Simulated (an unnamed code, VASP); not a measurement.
**BiTeI: VASP beside the unnamed code**

Wanted: the spread between two codes on one cell, functional and k mesh. The cell is taken from a series of runs on this material, whose earlier steps may have relaxed or scaled it; both programs get it as it stands.

Program: the unnamed code. Level of theory: plane waves, with VASP 6.6.1 beside it; single point at LDA. Results are calculated unless marked as measured.

### Step 1. The structure

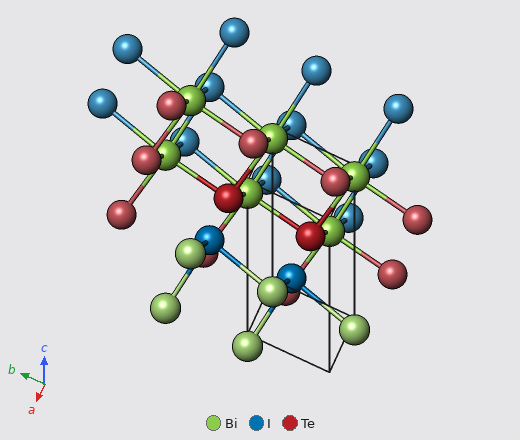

Start, viewed from a free direction; bismuth green, iodine blue, tellurium red. 1×2×1 cells are drawn. Some periodic images of atoms are drawn too.

### Step 2. VASP: single point, LDA

A single point gives forces, pressure and levels at one fixed geometry, so differences don't come from the geometry; what else differs is listed under the comparison.

Lines of VASP's logs that name or quote its potential files are left out.

INCAR

```
SYSTEM = BiTeI
PREC = Accurate
ENCUT = 400
EDIFF = 1E-06
NELM = 100
ISMEAR = 0
SIGMA = 0.03
LREAL = .FALSE.
ALGO = Normal
GGA = PW92
NBANDS = 20
LORBIT = 11
LWAVE = .FALSE.
LCHARG = .FALSE.
KPAR = 2
ISIF = 2
```

POSCAR

```
BiTeI
1.0
    4.3391000738      0.0000000000      0.0000000000
   -2.1695500369      3.7577708935      0.0000000000
    0.0000000000      0.0000000000      6.8540000000
Bi I Te
1 1 1
Direct
    0.0000000000      0.0000000000      0.9213350900
    0.3333333333      0.6666666667      0.2110858600
    0.6666666667      0.3333333333      0.6868790400
```

KPOINTS

```
Automatic mesh
0
Gamma
6 6 4
0 0 0
```

Potentials, in the order of the species: Bi_d, I and Te (LDA family, release 64).

Command:

```
$ mpirun -np 2 vasp_std
```

Numbers of over 12 decimals in the logs are rounded to 6 here.

What it wrote:

```text
[banner, memory and clock lines left out]
running    2 mpi-ranks, on    1 nodes
 distrk:  each k-point on    1 cores,    2 groups
 distr:  one band on    1 cores,    1 groups

 POSCAR found type information on POSCAR BiI Te
 POSCAR found :  3 types and       3 ions
|                                                                             |
|               ----> ADVICE to this user running VASP <----                  |
|                                                                             |
|     You enforced a specific xc type in the INCAR file but a different       |
|     [... a line on the potential file left out ...]
|     I HOPE YOU KNOW WHAT YOU ARE DOING!                                     |
|                                                                             |

 LDA part: xc-table for (Slater(with rela. corr.)+PW92), standard interpolation
 POSCAR, INCAR and KPOINTS ok, starting setup
 FFT: planning ... GRIDC
 FFT: planning ... GRID_SOFT
 FFT: planning ... GRID
 WAVECAR not read
 entering main loop
       N       E                     dE             d eps       ncg     rms          rms(c)
DAV:   1     0.194124188414E+03    0.19412E+03   -0.10284E+04   976   0.111E+03
DAV:   2     0.539538277733E+01   -0.18873E+03   -0.18217E+03  1112   0.281E+02
DAV:   3    -0.110128881057E+02   -0.16408E+02   -0.16276E+02  1204   0.938E+01
DAV:   4    -0.114981643169E+02   -0.48528E+00   -0.48500E+00  1264   0.184E+01
DAV:   5    -0.115094244839E+02   -0.11260E-01   -0.11260E-01  1332   0.244E+00    0.537E+00
DAV:   6    -0.113235982512E+02    0.18583E+00   -0.57173E-01  1324   0.439E+00    0.385E+00
DAV:   7    -0.113143630900E+02    0.92352E-02   -0.12516E-01  1124   0.162E+00    0.127E+00
DAV:   8    -0.113131311891E+02    0.12319E-02   -0.11990E-02  1100   0.768E-01    0.369E-01
DAV:   9    -0.113130096689E+02    0.12152E-03   -0.13938E-03  1116   0.229E-01    0.121E-01
DAV:  10    -0.113130103449E+02   -0.67592E-06   -0.13650E-04  1156   0.629E-02    0.320E-02
DAV:  11    -0.113130126116E+02   -0.22667E-05   -0.15506E-05  1456   0.226E-02    0.158E-02
DAV:  12    -0.113130128167E+02   -0.20509E-06   -0.65113E-07   668   0.506E-03
   1 F= -.11313013E+02 E0= -.11313013E+02  d E =-.120594E-25
```

OUTCAR, selected parts (step 2):

```text
ion  position               nearest neighbor table
   1  0.000  0.000  0.921-   3 2.98   3 2.98   3 2.98   2 3.20   2 3.20   2 3.20
   2  0.333  0.667  0.211-   1 3.20   1 3.20   1 3.20
   3  0.667  0.333  0.687-   1 2.98   1 2.98   1 2.98

  LATTYP: Found a hexagonal cell.
 ALAT       =     4.3391000738
 C/A-ratio  =     1.5795902107

 Subroutine GETGRP returns: Found  6 space group operations
 (whereof  6 operations were pure point group operations)

The static configuration has the point symmetry C_3v.

 Found     24 irreducible k-points:

   k-points           NKPTS =     24   k-points in BZ     NKDIM =     24   number of bands    NBANDS=     20

   dimension x,y,z NGX =    28 NGY =   28 NGZ =   48
   dimension x,y,z NGXF=    56 NGYF=   56 NGZF=   96

   ENCUT  =  400.0 eV  29.40 Ry    5.42 a.u.   7.08  7.08 11.18*2*pi/ulx,y,z

   NELECT =      28.0000    total number of electrons

 k-points in reciprocal lattice and weights: Automatic mesh
   0.00000000  0.00000000  0.00000000       0.007
   0.16666667 -0.00000000  0.00000000       0.042
   0.33333333  0.00000000  0.00000000       0.042
   0.50000000 -0.00000000  0.00000000       0.021
   0.16666667  0.16666667  0.00000000       0.042
   0.33333333  0.16666667  0.00000000       0.083
   0.33333333  0.33333333  0.00000000       0.014
   0.00000000  0.00000000  0.25000000       0.014
   0.16666667 -0.00000000  0.25000000       0.042
[...]
0.33333333  0.16666667  0.50000000       0.083
   0.33333333  0.33333333  0.50000000       0.014

 average (electrostatic) potential at core
       1-106.5258       2 -91.6822       3 -90.1906

 E-fermi :   4.4547

 k-point     1 :       0.0000    0.0000    0.0000
  band No.  band energies     occupation
    ...
     10       2.7943      2.00000
     11       2.7943      2.00000
     12       3.3843      2.00000
     13       3.3843      2.00000
     14       3.6740      2.00000
     15       5.6389      0.00000
     16       6.4262      0.00000
     17       6.4262      0.00000
     18      10.1840      0.00000
     19      10.6490      0.00000
    ...

 k-point     2 :       0.1667   -0.0000    0.0000
  band No.  band energies     occupation
    ...
     10       2.1323      2.00000
     11       2.2449      2.00000
     12       3.5292      2.00000
     13       3.5341      2.00000
     14       4.1203      2.00000
     15       5.9078      0.00000
     16       6.6813      0.00000
     17       6.7271      0.00000
     18       9.7475      0.00000
     19      10.6720      0.00000
    ...

 k-point     3 :       0.3333    0.0000    0.0000
  band No.  band energies     occupation
    ...
     10       1.2101      2.00000
     11       1.6094      2.00000
     12       2.8615      2.00000
     13       3.4638      2.00000
     14       3.8267      2.00000
     15       6.0491      0.00000
     16       7.0800      0.00000
     17       7.9336      0.00000
     18       8.8810      0.00000
     19      11.2432      0.00000
    ...

  Total        0.4189850      0.4189850      0.8784158      0.0000000     -0.0000000      0.0000000
  in kB        6.0066876      6.0066876     12.5932156      0.0000000     -0.0000000      0.0000000
  external PRESSURE =       8.2021969 kB  Pullay stress =       0.0000000 kB

  energy-cutoff  :      400.00
  volume of cell :      111.76
      direct lattice vectors                 reciprocal lattice vectors
     4.339100074  0.000000000  0.000000000     0.230462534  0.133057606  0.000000000
    -2.169550037  3.757770894  0.000000000     0.000000000  0.266115213  0.000000000
     0.000000000  0.000000000  6.854000000     0.000000000  0.000000000  0.145900204

 POSITION                                       TOTAL-FORCE (eV/Angst)
 -----------------------------------------------------------------------------------
      0.00000      0.00000      6.31483        -0.000000      0.000000      0.243501
     -0.00000      2.50518      1.44678         0.000000      0.000000      0.341101
      2.16955      1.25259      4.70787         0.000000     -0.000000     -0.584601
 -----------------------------------------------------------------------------------
    total drift:                               -0.000000      0.000000     -0.000274

  FREE ENERGIE OF THE ION-ELECTRON SYSTEM (eV)
  ---------------------------------------------------
  free  energy   TOTEN  =       -11.3130128167 eV

  energy  without entropy=      -11.3130128167  energy(sigma->0) =      -11.31301282

 total charge
# of ion       s       p       d       tot
------------------------------------------
    1        1.620   1.137   9.958  12.714
    2        1.525   2.748   0.017   4.290
    3        1.402   1.962   0.025   3.389
--------------------------------------------------
tot          4.547   5.848   9.999  20.394

[... 3 further parts left out ...]
```

The run ends at a pressure of 0.82 GPa, with forces up to 0.58 eV/Å.

### Step 3. The unnamed code: single point, LDA

The unnamed code runs on its default PAW (the set named soft_2) files.

The same cell, functional (in two slightly different forms), mesh and smearing now go to the unnamed code, which takes its cutoff from its data sets.

input.yaml

```yaml
crystal:
  lattice:
    - [4.3391000738, 0.0, 0.0]
    - [-2.1695500369, 3.7577708935, 0.0]
    - [0.0, 0.0, 6.854]
  atoms:
    - { symbol: Bi, position: [0.0, 0.0, 0.92133509] }
    - { symbol: I, position: [0.3333333333, 0.6666666667, 0.21108586] }
    - { symbol: Te, position: [0.6666666667, 0.3333333333, 0.68687904] }
hamiltonian:
  xc: lda
  pseudopotentials: { kind: paw }
kpoints:
  mp_grid: { grid: [6, 6, 4] }
  band_path:
    path:
      - [0.0, 0.0, 0.0]
      - [0.16667, 0.0, 0.0]
      - [0.33333, 0.0, 0.0]
      - [0.5, 0.0, 0.0]
      - [0.46296, 0.07407, 0.0]
      - [0.40741, 0.18519, 0.0]
      - [0.35185, 0.2963, 0.0]
      - [0.2963, 0.2963, 0.0]
      - [0.18519, 0.18519, 0.0]
      - [0.07407, 0.07407, 0.0]
      - [0.0, 0.0, 0.0]
      - [0.0, 0.0, 0.16667]
      - [0.0, 0.0, 0.33333]
      - [0.0, 0.0, 0.5]
      - [0.11111, 0.0, 0.5]
      - [0.33333, 0.0, 0.5]
      - [0.5, 0.0, 0.5]
      - [0.46296, 0.07407, 0.5]
      - [0.40741, 0.18519, 0.5]
      - [0.35185, 0.2963, 0.5]
      - [0.2963, 0.2963, 0.5]
      - [0.18519, 0.18519, 0.5]
      - [0.07407, 0.07407, 0.5]
      - [0.03704, 0.03704, 0.5]
      - [0.5, 0.0, 0.5]
      - [0.5, 0.0, 0.33333]
      - [0.5, 0.0, 0.16667]
      - [0.5, 0.0, 0.0]
      - [0.33333, 0.33333, 0.11111]
      - [0.33333, 0.33333, 0.27778]
      - [0.33333, 0.33333, 0.5]
    npoints: 1
scf:
  occupations: { method: gaussian, width: 0.03 }
  n_extra_bands: 7
output:
  forces: true
  stress: true
  eigenvalues: true
```

Command:

```
$ dft run input.yaml --threads 2 --pin off --max-ram 4608MiB --backend cpu --events-out ev --progress --plain --runs-dir out
```

What it wrote:

```text
scf.n_extra_bands = 7 over 24 filled bands (N_el = 48.0): the run solves 31 bands
Engine: dft, x86_64-unknown-linux-gnu
Pseudopotentials: kind: paw
Pseudopotential: Bi, paw, valence charge 15, recommended cutoff 420 eV (normal), Bi.paw
Pseudopotential: I, paw, valence charge 17, recommended cutoff 420 eV (normal), I.paw
Pseudopotential: Te, paw, valence charge 16, recommended cutoff 420 eV (normal), Te.paw
Functional definition: SPW92
  exchange = slater_x
  correlation = pw_c
Crystal: 3 atoms, lattice volume = 111.757 Å³
Basis set: ecut = 420 eV, 2213 PW (Γ)
Bands: 31, of which v1, the nominal top of the filled ones, is band 24 counted from 1 (23 counted from 0)
Symmetry: 6 space group operations
Space group: P3m1 (ITA 156), of the structure as read, at distance tolerance 4.8e-5 Å
k-points: 24 of 144 (time reversal used)
Non-local potential: Bi, projectors of the file, l = 0: 2, l = 1: 2, l = 2: 2, l = 3: 2
Non-local potential: I, projectors of the file, l = 0: 2, l = 1: 2, l = 2: 2, l = 3: 2
Non-local potential: Te, projectors of the file, l = 0: 2, l = 1: 2, l = 2: 2, l = 3: 2
PAW form: soft (Blöchl's): semilocal exchange-correlation on the pseudo side does not see the compensation charge
PAW frozen core: Bi, regenerated for the run's functional, and the local potential with it (the file was generated under x = pbe(κ = 0.804, μ = 0.219515), c = pbe(β = 0.066725))
PAW frozen core: I, regenerated for the run's functional, and the local potential with it (the file was generated under x = pbe(κ = 0.804, μ = 0.219515), c = pbe(β = 0.066725))
PAW frozen core: Te, regenerated for the run's functional, and the local potential with it (the file was generated under x = pbe(κ = 0.804, μ = 0.219515), c = pbe(β = 0.066725))
PAW one-centre angular grid: Bi, 590 points (default); XC on 64 Gauss nodes
PAW one-centre angular grid: I, 590 points (default); XC on 64 Gauss nodes
PAW one-centre angular grid: Te, 590 points (default); XC on 64 Gauss nodes
Initial density: superposition of atomic densities (neutral atoms: chi_scale 0, normalization atom), corrected by the library's trained network
Initial wavefunctions: pseudopotential atomic-orbital guess
Functional: x = slater, c = lda
SCF iter   1: F=—  HF=-26269.868212 eV  |F-HF|=—  |Δ(HF+E_count)|=         —  Δρ=4.00e-3  dr2=1.11e-2  ethr=1.77e-3  ⟨swp⟩=8.9  Hψ=4032  notcnv=0
preconditioner: auto → Resta (q_TF=auto, 2.370 Å⁻¹)  ε∞=3.1  [insulator: Δε(μ)=1.099 eV  Ē_g=10.186 eV  σ=0.030 eV  W_gap=1.00  n_scr=22 (ndim 8)  ℏωp=14.9 eV  f_vac=0.069  D(μ)=0.00/eV (n_scr^D=0)  ε∞_Penn≈3.1]
SCF iter   2: F=—  HF=-26269.864551 eV  |F-HF|=—  |Δ(HF+E_count)|=   3.66e-3  Δρ=2.13e-3  dr2=2.38e-3  ethr=2.31e-5  ⟨swp⟩=2.2  Hψ=1481  notcnv=0  defer=54
SCF iter   3: F=—  HF=-26269.864297 eV  |F-HF|=—  |Δ(HF+E_count)|=   2.53e-4  Δρ=4.47e-4  dr2=3.91e-4  ethr=4.96e-6  ⟨swp⟩=2.7  Hψ=1276  notcnv=0  defer=54
SCF iter   4: F=—  HF=-26269.864236 eV  |F-HF|=—  |Δ(HF+E_count)|=   6.16e-5  Δρ=1.49e-4  dr2=3.01e-5  ethr=8.14e-7  ⟨swp⟩=2.5  Hψ=1043  notcnv=0  defer=54
SCF iter   5: F=—  HF=-26269.864236 eV  |F-HF|=—  |Δ(HF+E_count)|=   2.33e-7  Δρ=4.16e-5  dr2=2.51e-6  ethr=6.27e-8  ⟨swp⟩=2.0  Hψ=1141  notcnv=0  defer=54
SCF iter   6: F=—  HF=-26269.864236 eV  |F-HF|=—  |Δ(HF+E_count)|=   2.24e-7  Δρ=1.24e-5  dr2=2.65e-7  ethr=5.22e-9  ⟨swp⟩=2.0  Hψ=1141  notcnv=0  defer=54
SCF iter   7: F=-26269.864236 eV  HF=-26269.864236 eV  |F-HF|=1.24e-8  |Δ(HF+E_count)|=   1.50e-7  Δρ=3.21e-6  dr2=4.05e-8  ethr=2.08e-10  ⟨swp⟩=11.1  Hψ=3716  notcnv=0
SCF 1 converged in 7 iterations: F = -26269.864236 eV  dr2 = 4.05e-8
  greatest PAW one-centre occupation: 1.000 electrons in one spin orbital (limit 2), on the I atom at site 1 (counted from 0), in its partial waves of l = 2
NSCF: frozen V_eff on 31 k-points
SCF converged after 7 iterations
Free energy (F): -26269.864236 eV
Harris-Foulkes:  -26269.864236 eV  (|F-HF|=1.24e-8)
Internal energy: -26269.864236 eV  (E = F + TS)
E sigma→0 (E₀):  -26269.864236 eV
Fermi energy:    7.474569 eV
--- Per-component energies (eV) ---
  E_band       = -785.059314
  E_kinetic    = 675.047564
  E_local      = -5144.350290  (includes V_loc(G=0)·N_el)
  E_nonlocal   = 174.469337
  E_hartree    = 2489.631116
  E_xc         = -402.947746
  E_vxc        = -379.657649  (∫ρ·V_xc dr)
  E_paw        = -19521.689532  (= ΣΔE_a)
  E_vpaw       = -1089.833587  (= ΣTr[D̂ρ^β])
  E_aug_tail   = -0.000661  (compensation charges beyond the density's cutoff)
  E_ewald      = -4541.479015
  E_core_change = 1.454991  (= ΣΔE_core)
  E_smearing   = -0.000000  (= −TS)
  E_closure    = 0.000000  (closes the sum)
  Σ components = -26269.864236   (vs F -26269.864236, Δ=0.00e0)
--- Forces (eV/Å), atoms counted from 1 ---
  atom   1  Bi     0.00000000    -0.00000000     0.21869080
  atom   2  I      0.00000000    -0.00000000     0.32961968
  atom   3  Te    -0.00000000     0.00000000    -0.54844125
  max |Σ_I F_I| component: 1.31e-4 eV/Å
--- Stress (GPa, compression-positive) ---
        0.507505       0.000000      -0.000000
        0.000000       0.507505       0.000000
       -0.000000      -0.000000       1.167388
  P = ⅓ Tr σ = 0.7275 GPa (7.275 kbar)
--- Band table (eV; the first three rows and the last of 24) ---
  k-point 0: bands = [... 20 lower, 5.4841, 6.0742, 6.0742, 6.3420, 8.3353, 9.1128, 9.1128, 12.8664, ... 3 higher]
  k-point 1: bands = [... 20 lower, 5.4449, 6.1594, 6.1594, 6.6072, 8.1911, 8.9898, 8.9898, 12.8870, ... 3 higher]
  k-point 2: bands = [... 20 lower, 5.4126, 6.2410, 6.2410, 6.8335, 8.0365, 8.8681, 8.8681, 12.6632, ... 3 higher]
  k-point 23: bands = [... 20 lower, 3.2611, 5.9321, 6.2015, 6.6161, 9.2744, 9.7276, 10.1872, 13.4936, ... 3 higher]
```

Run time: 5.6 s. Hardware: 2 threads of Intel Xeon Platinum 8375C at 2.90GHz (Ice Lake), shared host; peak memory 0.44 GiB.

In the SCF lines HF is the Harris–Foulkes energy and dr2 the Hartree energy of the density residual, in eV; the loop may stop once dr2 is under the threshold and the program's other checks hold. Hψ counts applications of the Hamiltonian.

### Step 4. Comparison

Known differences besides the PAW data sets themselves: the data sets hold 48 valence electrons in the unnamed code (default PAW (the set named soft_2) files) and 28 in VASP; the cutoff is 420 eV in the unnamed code and 400 eV in VASP; the unnamed code makes its cores anew for this functional, VASP keeps those of its LDA data sets. Total energies have different zeros and are not compared.

Both answers:

```csv
quantity,unnamed code,VASP,difference
pressure (GPa),0.73,0.82,-0.09
gap on the k mesh (eV),1.125,1.122,+0.003
```

Forces (eV/Å; atoms numbered as in POSCAR):

```csv
atom,"unnamed code x, y, z","VASP x, y, z"
Bi1,"0.000, 0.000, 0.219","0.000, 0.000, 0.244"
I2,"0.000, 0.000, 0.330","0.000, 0.000, 0.341"
Te3,"0.000, 0.000, -0.548","0.000, 0.000, -0.585"
```

The forces differ by 15 meV/Å r.m.s., which is 6.3 % of the r.m.s. force of 0.24 eV/Å (both taken over all components). The unnamed code's pressure holds a Pulay correction of 0.03 GPa; VASP's holds none.

### Step 5. What moves the difference

The difference is large enough to ask for its cause, so further runs change the set-up of one program at a time, as the table lists.

```csv
run,r.m.s. force difference (% of the r.m.s. force)
as above,6.3
"VASP with the data sets Bi_d_GW, I_GW and Te_GW, a cutoff of 520 eV and GGA = CA, the Perdew-Zunger form of LDA",4.6
```

### Step 6. Results

```
r.m.s. force difference (single point, LDA) : 6.3 % of the r.m.s. force
```

The r.m.s. force difference is 6.3 % of the r.m.s. force (single point, LDA), beyond the 3 % picked in this series as the mark of a large difference. For single point, LDA: no further run halves the r.m.s. force difference. How closely two codes agree says nothing of how well the functional describes the real material.

[Lines on the potential files, build, host, timing and source positions are cut from VASP's logs without a mark.]

[Logs are printed without paths, hosts, clocks, repeated set-up lines and the standing remarks that a program may print on its own settings, such as how far it seeks lower states.]

[Hosts, paths, dates, database ids (printed as entryN), source tags and the programs' standing remarks are cut or masked in the printed files.]
